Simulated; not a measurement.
**GaBNH (triplet): inputs that go wrong at a displaced geometry (v2)**

3 inputs are run for GaBNH (triplet) as typed; the log has to tell whether the result can be used and what must change.

Computed with an electronic-structure code, Gaussian basis. Level: the settings change from run to run.

24 further runs of the same task are left out: 7 that didn't finish, 17 set aside as unsound or not needed. Runs told in other sessions of the task aren't counted.

## 1. What is computed

The geometry is a PBE0/def2-TZVP stationary point (not a proven minimum) with its atoms shifted at random (size 0.100 Å). No spin-orbit coupling is included. The filled d shell of Ga may be among the frozen orbitals whatever the setting's name suggests.

4 atoms, charge 0, spin multiplicity 3.

Atoms are counted from 1 here; the program's logs count them from 0.

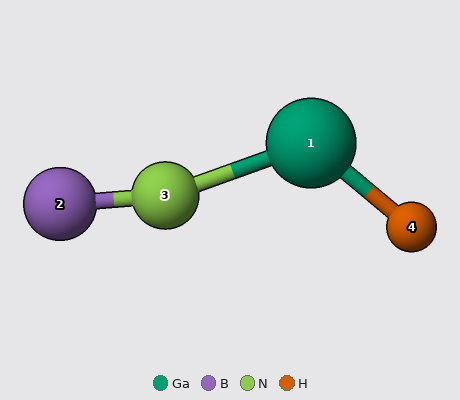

The geometry (gallium teal, boron purple, nitrogen green, hydrogen orange); atoms are numbered from 1 in the order of the file.

## 2. Attempt 1

File in.yaml:

```yaml
crystal:
  periodic: [false, false, false]
  atoms:
    - {symbol: Ga, position_ang: [0.031647, -0.044673, 0.601411]}
    - {symbol: B, position_ang: [-0.133228, -0.029927, -2.445699]}
    - {symbol: N, position_ang: [-0.056607, 0.159501, -1.215664]}
    - {symbol: H, position_ang: [0.026501, 1.194734, 1.523599]}
basis:
  gaussian: {orbitals: def2-SVP}
magnetization: {spin_polarized: false, initial_magnetization: 2}
correlation: {method: fic_mrcisd_q, electrons: outside_noble_gas}
accuracy: high
scf: {lower_state_search: off}
```

Command:

```sh
> dft run in.yaml --threads 1 --pin off --events-out ev --progress --plain --max-ram 2393MiB
```

Output:

```text
Error: this correlation method needs an active space: name one as the reference
```

Wall time 0.03 s (1 thread of AMD EPYC 7B13, shared host).

What is wrong: The run was refused. This method needs an active space and has none. Cure: add an active_space block.

## 3. Attempt 2

File in.yaml:

```yaml
crystal:
  periodic: [false, false, false]
  atoms:
    - {symbol: Ga, position_ang: [0.031647, -0.044673, 0.601411]}
    - {symbol: B, position_ang: [-0.133228, -0.029927, -2.445699]}
    - {symbol: N, position_ang: [-0.056607, 0.159501, -1.215664]}
    - {symbol: H, position_ang: [0.026501, 1.194734, 1.523599]}
basis:
  gaussian: {orbitals: STO-3G}
magnetization: {spin_polarized: true, initial_magnetization: 3}
correlation: {method: bccd, electrons: all}
```

The command is unchanged.

Output:

```text
Error: a molecule whose nuclei and cores have a total charge of 44 cannot have a net charge of 0 together with 3 unpaired electrons
```

Wall time 0.03 s (1 thread of AMD EPYC 7B13, shared host).

Diagnosis: The run was refused. The number of unpaired electrons doesn't fit the electron count. Cure: make charge and initial_magnetization agree.

## 4. Attempt 3

File in.yaml:

```yaml
crystal:
  periodic: [false, false, false]
  atoms:
    - {symbol: Ga, position_ang: [0.031647, -0.044673, 0.601411]}
    - {symbol: B, position_ang: [-0.133228, -0.029927, -2.445699]}
    - {symbol: N, position_ang: [-0.056607, 0.159501, -1.215664]}
    - {symbol: H, position_ang: [0.026501, 1.194734, 1.523599]}
basis:
  gaussian: {orbitals: cc-pVDZ, point_charges: [{charge: 1.00, position_ang: [3.518, -0.370, 0.115]}]}
magnetization: {spin_polarized: false, initial_magnetization: 2}
correlation: {method: mp2, frozen_orbitals: {Ga: 0}}
output: {forces: true}
```

The command is unchanged.

Output:

```text
Functional definition: HF
  name "HF"
  cite "Fock, Z. Phys. 61, 126 (1930) doi:10.1007/BF01340294"
  parent pbe
  exchange = exact_x
  correlation = 0
Error: "frozen_orbitals" has no count for B
```

It took 0.06 s on 1 thread of AMD EPYC 7B13, shared host.

Diagnosis: The run was refused. The frozen-orbital counts are incomplete or too large. Cure: leave frozen_orbitals out, or give each element a count that its core has.

## 5. How the runs ended

| attempt | level | ended | cause | time |
| --- | --- | --- | --- | --- |
| 1 | 'fic_mrcisd_q'/def2-SVP | refused | this method needs an active space and has none | 0.03 s |
| 2 | BCCD on UHF/STO-3G | refused | the number of unpaired electrons doesn't fit the electron count | 0.03 s |
| 3 | MP2 on ROHF/cc-pVDZ | refused | the frozen-orbital counts are incomplete or too large | 0.06 s |

3 refused.
